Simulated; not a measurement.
# Rb_Al (+1) in a 80-atom cell of Al2O3 (R-3c), part 2 of 2

Aim: the structure, spin and electronic states of Rb_Al in Al2O3 (R-3c) with charge +1. The model is a cell of 80 host atoms with 1 Al taken out and 1 Rb put in.

Plane-wave PAW DFT, PBEsol; relaxation and single points of a defect supercell at fixed charge in a uniform background.

So far: The starting structure; Relaxing the atoms, PBEsol.

## (2) Relaxing the atoms, PBEsol (continued)

Level of this step: plane-wave PAW DFT, PBEsol; relaxation of all atoms of a defect supercell at fixed charge in a uniform background; PAW set soft_1.

The steps of the relaxation:

| step | energy less that of the first step (eV) | largest force component (eV/Å) |
| --- | --- | --- |
| 1 | 0.0000 | 5.8097 |
| 2 | -5.8756 | 2.7830 |
| 3 | -7.7837 | 2.2741 |
| 4 | -8.6335 | 0.5075 |
| 5 | -8.7500 | 0.1679 |
| 6 | -8.7603 | 0.0516 |
| 7 | -8.7611 | 0.0115 |

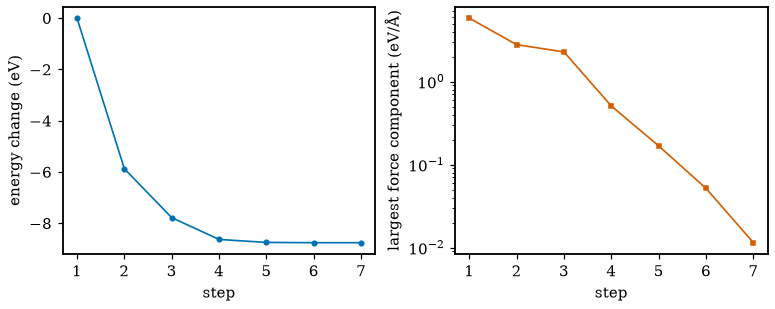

Energy and largest force along the relaxation.

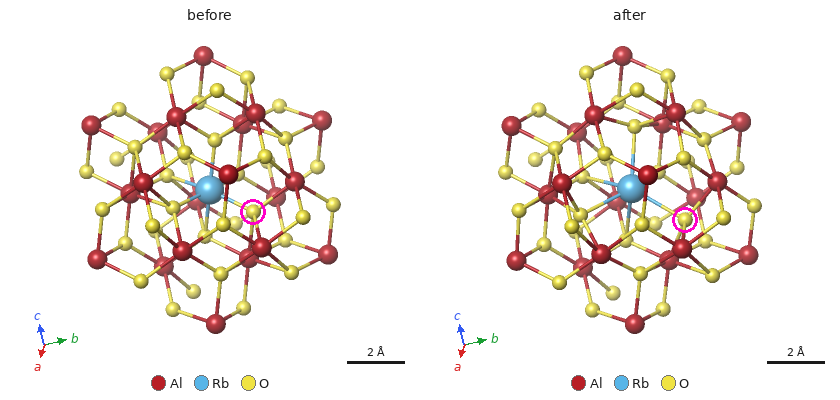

Before and after: the atoms that start within 5 Å of the centre. O26, which moves most, is ringed if it is among them.

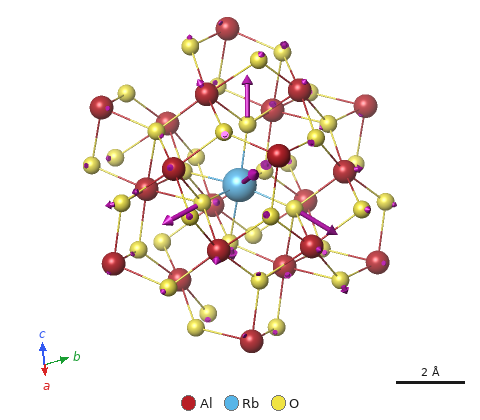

Displacements in the relaxation from the typed sites near the centre, exaggerated, the mean shift taken out; the longest in the cell stands for 0.50 Å.

The atoms that moved most (Å, from the sites as typed, ahead of the random displacement, the mean shift of all atoms taken out):

| atom | dx | dy | dz | length |
| --- | --- | --- | --- | --- |
| O26 | -0.228 | 0.449 | 0.026 | 0.504 |
| O49 | 0.502 | -0.027 | 0.026 | 0.504 |
| O20 | -0.274 | -0.421 | 0.026 | 0.503 |
| Rb2 | 0.000 | 0.000 | 0.482 | 0.482 |
| O47 | 0.004 | 0.125 | -0.116 | 0.171 |
| O18 | 0.106 | -0.065 | -0.116 | 0.170 |
| O25 | -0.109 | -0.059 | -0.116 | 0.170 |
| O79 | -0.006 | 0.100 | -0.050 | 0.112 |

The largest force component ends at 0.0115 eV/Å, within the tolerance of 0.02 eV/Å. The energy fell by 8.76 eV, counted from the randomly displaced start.

Neighbours of Rb2 at the end:

| atom | distance (Å) |
| --- | --- |
| O20 | 2.197 |
| O49 | 2.197 |
| O26 | 2.197 |
| O25 | 2.486 |
| O47 | 2.486 |
| O18 | 2.486 |
| O38 | 2.941 |
| O65 | 2.941 |
| O57 | 2.941 |
| Al33 | 2.994 |
| Al63 | 2.994 |
| Al53 | 2.994 |

## (3) Levels and charges at this geometry

Defect states can disperse in a cell of this size, so the energy is taken again at a 2×2×2 shifted mesh, on the relaxed structure. This run also reports how far each state near the gap is spread, and the spin density at the nuclei.

The sampling is now a 2×2×2 shifted mesh.

Input file qp1_M3.point/input.yaml:

```yaml
crystal:
  checkpoint: "../qp1_M3.relax.run"
  host: checkpoint
total_charge: 1
basis:
  ecutwfc: 420
  xc_grid: 2
hamiltonian:
  xc: pbesol
  pseudopotentials: { kind: paw, paw: { folder: soft_1 }, xc_functional: pbe }
kpoints:
  mp_grid: { grid: [2, 2, 2], shift: [0.5, 0.5, 0.5] }
magnetization:
  spin_polarized: true
  initial_magnetization: 3
  spin_locking: { lock_magnetization: hard }
scf:
  occupations: { method: fermi_dirac, width: 0.01 }
  max_iter: 60
output:
  forces: true
  eigenvalues: true
  charged_corrections:
    epsilon: [3.29, 3.29, 3.26]
    static_epsilon: [9.66, 9.66, 11.75]
    defect_position: [0.426023, 0.426023, 0.426023]
  eigenstates: { localisation: true }
  populations: true
  efg: {}
checkpoint:
  read: "../qp1_M3.relax.run"
  write: "../qp1_M3.point.run"
  compress: false
  write_wavefunctions: false
  write_every: 100000
```

Launch:

```
$ dft run input.yaml --threads 4 --pin off --max-ram 7536MiB --backend cpu --events-out ev --progress --plain --runs-dir out
```

Numbers of over 12 decimals in the logs are rounded to 6 here.

What it wrote:

```text
[...]
crystal.checkpoint: the structure is that of <dir>, a `relax` run, at its step 7: its result, under pbesol at a charge of 1 e; 80 atoms read, 0 with a starting moment; crystal.structure_sha256 for this input is
Rb: output.efg is read without spin–orbit coupling, which moves field gradients at and beside such atoms by some per cent and up to a factor of two; PAW files take it under magnetization.noncollinear and magnetization.spin_orbit
[...]
Crystal: 80 atoms, lattice volume = 684.717 Å³
Basis set: ecut = 420 eV, 13355 PW (Γ), exchange–correlation on 144×144×144 points (8 copies of the dense FFT grid, shifted against one another)
Bands: 276, of which v1, the nominal top of the filled ones, is band 195 counted from 1 (194 counted from 0)
Symmetry: 1 space group operations
[...]
k-points: 4 of 8 (time reversal used)
[...]
Stability of the state it starts from, as read at its close in the collinear treatment: not read negative (Ritz values of 1 − χ₀K, real part plus size of imaginary part, from 1.0 to 1.2, by its mixing steps under no symmetry); [...]
Starting moments: Σ|m| = 3 μB on 80 of 80 sites; this step starts from the density that it was given
[...]
iter 1 solved again at ethr=1.02e-4 eV; its pass at ethr=3.10e-3 eV (dr2=3.96e-1 eV) is discarded
[...]
SCF iter  12: F=-46519.409722 eV  HF=-46519.409722 eV  |F-HF|=1.99e-8  |Δ(HF+E_count)|=   7.27e-9  Δρ=1.51e-6 (↑3.61e-7 ↓1.51e-6)  dr2=2.58e-8  dr2_m=3.81e-9  M=3.000 μB ∫|m|=3.183 μB  ethr=2.57e-11  ⟨swp⟩=3.0  Hψ=4691  notcnv=0
SCF 1 converged in 12 iterations: F = -46519.409722 eV  dr2 = 2.58e-8
[...]
SCF converged after 12 iterations
[...]
Magnetization: 3.0000 μB (196.0000 up, 193.0000 down)
Absolute magnetization: 3.1840 μB (∫|ρ↑−ρ↓|, with the PAW one-centre terms)
[...]
Per-site moments (μB) at R_I (Å): [(-0.00149097, 0.777121), (0.189290, 0.906343), (1.012879318551749e-5, 0.766789), [... 77 left out ...]
Free energy (F): -46519.409722 eV
[...]
Internal energy: -46519.409443 eV  (E = F + TS)
E sigma→0 (E₀):  -46519.409583 eV
Entropy (-TS):   -0.000279 eV (-0.003 meV/atom)
Fermi energy:    7.985901 (↑ 11.031404, ↓ 7.985489) eV
[...]
--- Forces (eV/Å), atoms counted from 1 ---
  atom   1  Al     0.00664345     0.00167123     0.07313367
  atom   2  Rb     0.00156618     0.00161364    -0.18229077
  [... 15 atoms left out ...]
  atom  18  O     -0.00981568     0.02205667     0.04647021
  [... 1 atom left out ...]
  atom  20  O     -0.01463036     0.05850063     0.04264520
  [... 4 atoms left out ...]
  atom  25  O      0.02165773    -0.00542531     0.04716376
  atom  26  O      0.05704522    -0.02024831     0.04426572
  [... 20 atoms left out ...]
  atom  47  O     -0.01415852    -0.02266765     0.04557799
  [... 1 atom left out ...]
  atom  49  O     -0.04354719    -0.04082355     0.04348768
  [... 3 atoms left out ...]
  atom  53  Al    -0.10561313    -0.05529220    -0.21313296
  [... 9 atoms left out ...]
  atom  63  Al     0.10327232    -0.06225315    -0.21182879
  [... 17 atoms left out ...]
  max |Σ_I F_I| component: 6.31e-5 eV/Å
--- PAW observables at the nuclei: V_zz in 10²¹ V/m², potentials from the cell's mean, atoms counted from 1 ---
  atom   1  Al V_zz =    +0.572447   η = 0.0099   by run symmetry: allowed
            electrostatic potential = -1232.081265 V   contact ρ = 10081.471339 e/Å³   contact ρ_s (e/Å³): all electrons -0.076588, valence -0.078055
  atom   2  Rb V_zz =    -8.387422   η = 0.0019   by run symmetry: allowed
[...]
atom  18  O  V_zz =    +2.098133   η = 0.3707   by run symmetry: allowed
[...]
atom  20  O  V_zz =    +7.093605   η = 0.5370   by run symmetry: allowed
[...]
atom  25  O  V_zz =    +2.110021   η = 0.3408   by run symmetry: allowed
[...]
atom  26  O  V_zz =    +7.101503   η = 0.5359   by run symmetry: allowed
[...]
atom  47  O  V_zz =    +2.092151   η = 0.3795   by run symmetry: allowed
[...]
atom  49  O  V_zz =    +7.116589   η = 0.5344   by run symmetry: allowed
[...]
atom  53  Al V_zz =    -0.778219   η = 0.9394   by run symmetry: allowed
[...]
atom  63  Al V_zz =    -0.779973   η = 0.9349   by run symmetry: allowed
[...]
F Makov-Payne    = n/a  (the rows are of the electrons' constant alone; dft place-levels tells what screens the charge)
[...]
--- Band table (eV; the first three rows and the last of 8) ---
[...]
[... further k-points left out ...]
--- Löwdin populations: 80 sites ---
  site symbol       q [e]    m [muB]
     0     Al      1.7745    -0.0089
     1     Rb      7.7516     0.2071
  [... 15 atoms left out ...]
    17      O      6.7389     0.1937
  [... 1 atom left out ...]
    19      O      6.6524     0.4469
  [... 4 atoms left out ...]
    24      O      6.7397     0.1921
    25      O      6.6522     0.4471
  [... 20 atoms left out ...]
    46      O      6.7386     0.1942
  [... 1 atom left out ...]
    48      O      6.6520     0.4475
  [... 3 atoms left out ...]
    52     Al      1.7610    -0.0115
  [... 9 atoms left out ...]
    62     Al      1.7610    -0.0115
  [... 17 atoms left out ...]
  spilling = 0.007871 (of n_electrons = 389.000000)
```

Elapsed: 2 min, on 4 threads of Arm Neoverse V2, shared host; peak memory 4 GiB; 7.6 min of CPU time.

Under PBEsol at a 2×2×2 shifted mesh the largest force component on this structure is 0.21 eV/Å, so it isn't at rest in these settings.

From eigenstates.tsv, first k-point; energies on the run's zero. The participation number counts the atoms that a state is spread over, of 80; bands count from 0.

| spin | band | energy (eV) | occupation | participation | largest share on | share |
| --- | --- | --- | --- | --- | --- | --- |
| down | 187 | 7.481 | 1.00 | 36.6 | O35 | 0.05 |
| down | 188 | 7.580 | 1.00 | 39.6 | O9 | 0.05 |
| down | 189 | 7.588 | 1.00 | 31.2 | O6 | 0.07 |
| down | 190 | 7.647 | 1.00 | 15.8 | O26 | 0.13 |
| down | 191 | 7.782 | 1.00 | 18.7 | O25 | 0.12 |
| down | 192 | 7.847 | 1.00 | 14.0 | O47 | 0.14 |
| down | 193 | 8.033 | 0.01 | 10.4 | O47 | 0.17 |
| down | 194 | 8.693 | 0.00 | 9.8 | O49 | 0.15 |
| down | 195 | 8.713 | 0.00 | 10.0 | O20 | 0.15 |
| down | 196 | 14.180 | 0.00 | 77.2 | O38 | 0.02 |
| down | 197 | 15.636 | 0.00 | 77.1 | O16 | 0.02 |
| up | 190 | 7.499 | 1.00 | 33.2 | O40 | 0.06 |
| up | 191 | 7.567 | 1.00 | 36.7 | O6 | 0.05 |
| up | 192 | 7.630 | 1.00 | 34.7 | O6 | 0.06 |
| up | 193 | 7.693 | 1.00 | 12.5 | O25 | 0.15 |
| up | 194 | 7.896 | 1.00 | 19.0 | O26 | 0.08 |
| up | 195 | 7.912 | 1.00 | 17.7 | O20 | 0.09 |
| up | 196 | 14.149 | 0.00 | 77.3 | O38 | 0.02 |
| up | 197 | 15.604 | 0.00 | 77.2 | O16 | 0.02 |
| up | 198 | 16.479 | 0.00 | 57.4 | Rb2 | 0.04 |
| up | 199 | 16.625 | 0.00 | 43.7 | Rb2 | 0.07 |
| up | 200 | 16.651 | 0.00 | 44.1 | Rb2 | 0.08 |

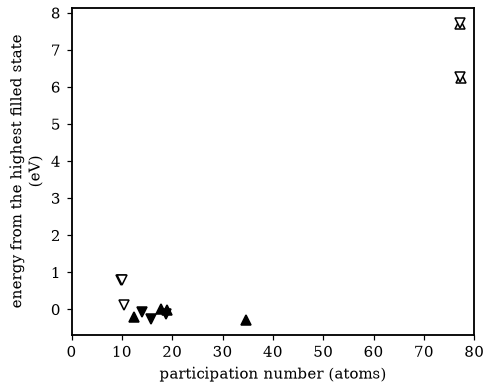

States next to the filling edge at the first k-point: energy against spread. Filled marks are occupied, open marks empty; triangles up and down are the spins.

Under PBEsol at the first k-point of a 2×2×2 shifted mesh, the highest filled state is spin up, spread over 18 of 80 atoms, and the lowest empty one, 0.12 eV above it, is spin down, spread over 10 of 80 atoms.

Löwdin populations of the atoms near the centre, and their excess over far atoms of the same element, which can also hold differences between inequivalent host sites (the log counts sites from 0):

| atom | distance from the centre (Å) | electrons | excess |
| --- | --- | --- | --- |
| Rb2 | 0.48 | 7.752 | - |
| O47 | 2.13 | 6.739 | -0.029 |
| O25 | 2.14 | 6.740 | -0.028 |
| O18 | 2.14 | 6.739 | -0.029 |
| O26 | 2.32 | 6.652 | -0.115 |
| O49 | 2.33 | 6.652 | -0.116 |
| O20 | 2.33 | 6.652 | -0.115 |
| Al1 | 2.58 | 1.775 | 0.040 |

The largest moments in the atoms' spheres: O49 0.37, O26 0.37, O20 0.37, Rb2 0.19, O80 0.17, O79 0.17 μB.

Isotropic hyperfine couplings from the contact spin densities (Fermi contact term with core polarisation, no dipolar part), the largest:

| atom | isotope | distance from the centre (Å) | contact spin density (e/Å³) | A (MHz) |
| --- | --- | --- | --- | --- |
| O49 | 17O | 2.33 | 0.234 | -7.0 |
| O26 | 17O | 2.32 | 0.233 | -7.0 |
| O20 | 17O | 2.33 | 0.233 | -7.0 |
| O80 | 17O | 4.26 | 0.231 | -6.9 |
| O79 | 17O | 4.25 | 0.230 | -6.9 |
| O76 | 17O | 4.26 | 0.230 | -6.9 |
| Al53 | 27Al | 2.87 | -0.0904 | -5.2 |
| Al63 | 27Al | 2.86 | -0.0904 | -5.2 |
| Al33 | 27Al | 2.87 | -0.0900 | -5.2 |
| Al54 | 27Al | 3.57 | -0.0782 | -4.5 |

From the caveats of place-levels on the PBEsol run of this state at a 2×2×2 shifted mesh, each cut to its opening words:

- charge +1 (3 μB): it parts from the run at its places by a charge that spreads by about 1.9 Å along one vector (1.4 Å or more is wide), by its potential at epsilon [3.29, 3.29, [...]
- charge +1 (3 μB): its alignment with the host at atomic sites is doubtful: the mean over the far sites moves by -0.0880 eV from their farther parts to their nearer, more than [...]
- charge +1 (3 μB): the host's ions (past the first shell or, of a walk that freed a part, those that it held) aren't shown at rest: they stand up to 0.114 Å off their sites, 1.12 [...]
- charge +1 (3 μB): its sublattices stand up to 0.0403 Å off the host's, which by the two runs' forces adds about -0.01 eV to its energy against the host's, and moves the band [...]
- charge +1 (3 μB): its displacements don't fall off away from the defect: farther atoms stand 0.021 Å off the host's places

## (4) Outcome

| Item | Value |
| --- | --- |
| charge | +1 |
| total moment | 3.00 μB, locked in the input |
| energy over the lowest state of this charge, uncorrected | 0.08 eV |
| energy gained in the first finished relaxation of this state as set up | 8.76 eV, from the randomly displaced start |
| largest displacement from the ideal sites | 0.50 Å |
| neighbours of Rb2 | O 2.20, O 2.20, O 2.20, O 2.49, O 2.49, O 2.49 Å |
| correction by place-levels, image charge and alignment (PBEsol) | 0.35 eV |
| move of Rb2 off its site | 0.48 Å |
| highest filled state at the first k-point | spin up, spread over 18 of 80 atoms |
| lowest empty state at the first k-point | 0.12 eV above it, spin down, spread over 10 of 80 atoms |
| largest moment in an atom's sphere | 0.37 μB on O49; 2 others come within a tenth of that |

At charge +1 the cell relaxes by 8.76 eV from its start (a figure that depends in part on that start) in its first finished relaxation; after the last one (PBEsol) atoms stand up to 0.50 Å from the ideal sites; at the first k-point the highest filled state is spread over 18 of 80 atoms and the lowest empty one lies 0.12 eV above it. place-levels (PBEsol) holds charge +1 at 1 μB (lowest) and 3 μB (0.08 eV over the lowest), and puts (+1/0) at 0.37 eV above the valence top, with a gap of 6.04 eV. Another run of this charge, with another spin or start, lies 0.08 eV lower under PBEsol at a 2×2×2 shifted mesh, a margin that sampling or further relaxation can turn. The energy fell by 8.761 eV from the randomly displaced start; against the sites as typed, O26 ends farthest off, by 0.50 Å, once the mean shift is taken out. Limits: PBEsol makes the gap too small and tends to spread out bound carriers; force components of up to 0.21 eV/Å remain in a run at the final settings.

[Logs are printed without paths, hosts, clocks, repeated set-up lines and the standing remarks that a program may print on its own settings, such as how far it seeks lower states.]

[Hosts, paths, dates, database ids (printed as entryN), source tags and the programs' standing remarks are cut or masked in the printed files.]

[A defect's name tells the site on which it was built; relaxed atoms can leave that site.]

[For some hosts the program warned that the k-mesh of the response run may be too coarse for force constants and the static dielectric constant; such warnings are not shown here.]
